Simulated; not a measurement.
# BN: what the fields show

Input file:

```
crystal:
  lattice:
    - [1.2077800161, 0.6973121174, 2.9814331897]
    - [-1.2077800161, 0.6973121174, 2.9814331897]
    - [0.0, -1.3946242348, 2.9814331897]
  atoms:
    - { symbol: B, position: [0.008489222, 0.008489222, 0.008489222] }
    - { symbol: "N", position: [0.3258729589, 0.3258729589, 0.3258729589] }
basis:
  ecutwfc: 520.0
kpoints:
  mp_grid: { grid: [12, 12, 12] }
hamiltonian:
  xc: lda
  pseudopotentials: { kind: paw, paw: { folder: soft_1 } }
  dispersion: d3bj
scf:
  occupations: { method: gaussian, width: 0.05 }
output:
  forces: true
  stress: true
  eigenvalues: true
  write_density: true
  write_potential: true
  elf: true
  volumetric_format: npy
```

Command:

```sh
dft run input.yaml --threads 1 --pin off --max-ram 2048MiB --backend cpu --events-out ev --progress --plain --runs-dir out
```

Below, planes, directions and counts refer to the conventional cell (a = 2.42 Å, b = 2.42 Å, c = 8.94 Å, α = 90.00°, β = 90.00°, γ = 120.00°).

Space group R3m; a structure from a database of computed crystals, not necessarily the ambient phase; changed on purpose from its base cell (mode 4 frozen in at +0.076 Å, equal normal strain along x and y -0.0267); not relaxed (largest force 1.5 eV/Å); computed pressure about 23 GPa in this cell; PAW files of the earlier set (soft_1).

Method: DFT LDA+D3(BJ), scalar-relativistic, plane waves, PAW.

Core electrons are frozen (PAW), and the valence fields are smoothed inside the atomic spheres.

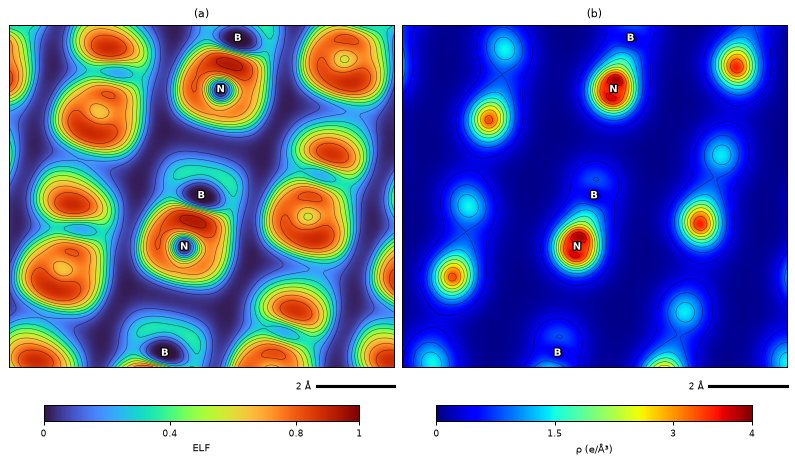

Figure 1. (a) electron localisation function; (b) valence electron density on the (111) plane of the conventional cell.

> What does the map show?

- Atoms in the plane: B and N.
- Atoms just off the plane (B, 0.4 Å away and N, 0.4 Å away) can leave unmarked features too.
- B–N (1.40 Å): ρ at the midpoint is about 2 e/Å³; the ELF peaks at about 0.95 between the atoms (a shared but strongly polarised pair).
- Between the atoms the lowest density in this plane is 0.04 e/Å³.

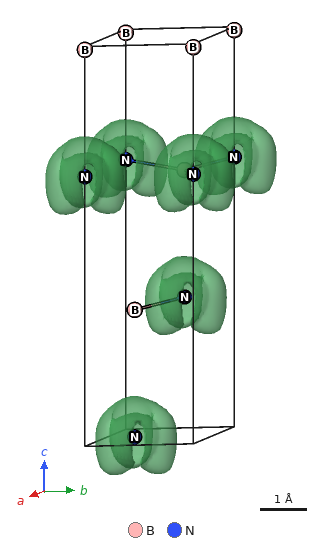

Figure 2. Isosurface of the electron localisation function at 0.75 (green), seen slightly off an axis. Core shells and regions of very low density are left out. Sticks mark near contacts.

> Where are the electrons localised?

At this value the surface marks out three regions on N in which the atom's valence shell and bonds are merged, counted in one cell of 6 atoms. Regions shared between cells count once.

> Metal or insulator at this level of theory?

It is gapped, with a Kohn–Sham gap of 4.1 eV on the k-point mesh, an upper bound to the gap of this method.

The LDA+D3(BJ) single point behind this (2 atoms in its input) took 3.1 s of wall time on one thread of Intel Xeon 6975P-C (Granite Rapids), with a peak memory of 0.38 GiB. The host was shared, and the program was a development build.
